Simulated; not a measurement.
The crystal is Ta2O5 (Pmmn).

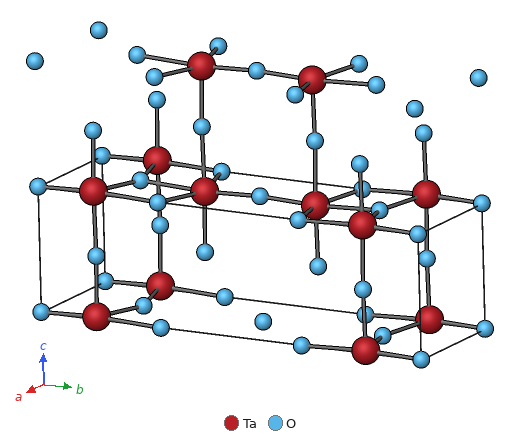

The structure (tantalum red, oxygen blue). Bonds to atoms that aren't drawn are left out. 1×1×2 cells are drawn. Some periodic images of atoms are drawn too.

```xyz
14
Lattice="3.8409 0.0000 0.0000 0.0000 13.0373 0.0000 0.0000 0.0000 3.8742" Properties=species:S:1:pos:R:3 pbc="T T T"
Ta    0.0000    1.9008    0.0880
Ta    1.9204    4.6179    3.7862
Ta    1.9204    8.4195    3.7862
Ta    0.0000   11.1365    0.0880
O     1.9204    2.4148    0.0080
O     0.0000    4.1038    3.8662
O     0.0000    8.9335    3.8662
O     1.9204   10.6225    0.0080
O     0.0000   11.0957    1.9667
O     1.9204    8.4603    1.9075
O     1.9204    4.5770    1.9075
O     1.9204    6.5187    3.8548
O     0.0000    0.0000    0.0194
O     0.0000    1.9416    1.9667
```

The cell and positions are those that the Materials Project relaxed with its own functionals (PBE, PBE+U or r2SCAN), kept fixed. Spin-orbit coupling is left out unless a run names it.

Gaps computed with an electronic-structure code without a self-energy: LDA 2.22 eV, LDA+SOC 2.20 eV and HSE06+SOC 3.76 eV.

Estimate the G0W0@LDA gap with 4×2×4 mesh, 2640 empty bands, screening to 330 eV, hard PAW files.

About 3.85 eV: on its mesh the run moves the gap from 2.21 eV by +1.64 eV. Bands and cutoff are finite, so the gap is not at the basis limit. The miss can reach some tenths of an eV and take either sign; the mesh is an error of its own. The 4×2×4 mesh is coarse for this cell (its supercell is 15 Å along the shortest edge). The RPA ε∞ on it, from the LDA start, is 4.64, 4.86 and 7.06; such meshes misread the long-range screening, most where the gap is narrow. The many-body steps are scalar-relativistic: spin-orbit coupling is not in them.

Measured cost of this study's runs, whether or not they are used above (Ta2O5, 14 atoms), all on 1 × NVIDIA H100 80GB HBM3 (shared by up to 3 runs) with 4 threads of AMD EPYC 7R13 (Zen 3), shared host:

| run | level | k-mesh | cutoff | empty bands | screening cutoff | frequencies | wall time |
| --- | --- | --- | --- | --- | --- | --- | --- |
| SCF and bands | LDA | 6×2×6 | 420 eV | – | – | – | 8.3 s |
| G0W0 | LDA | 4×2×4 | 930 eV | 2640 | 330 eV | contour deformation | 14 min |
| SCF and bands | LDA, spin-orbit | 6×2×6 | 420 eV | – | – | – | 15 s |
| SCF and bands | HSE06, spin-orbit | 4×2×4 | 420 eV | – | – | – | 1.8 min |

[Paths, hosts, dates, memory and timing lines, banners, echoed tables and standing remarks are left out of the program output.]

[Logs are printed without paths, hosts, clocks, repeated set-up lines and the standing remarks that a program may print on its own settings, such as how far it seeks lower states.]

[Runs of the session that timed out or met a known fault of the program may be left out.]

[Cells called generated may have been cut or substituted from an entry of the Crystallography Open Database or the Materials Project.]

[Hosts, paths, dates, database ids (printed as entryN), source tags and the programs' standing remarks are cut or masked in the printed files.]
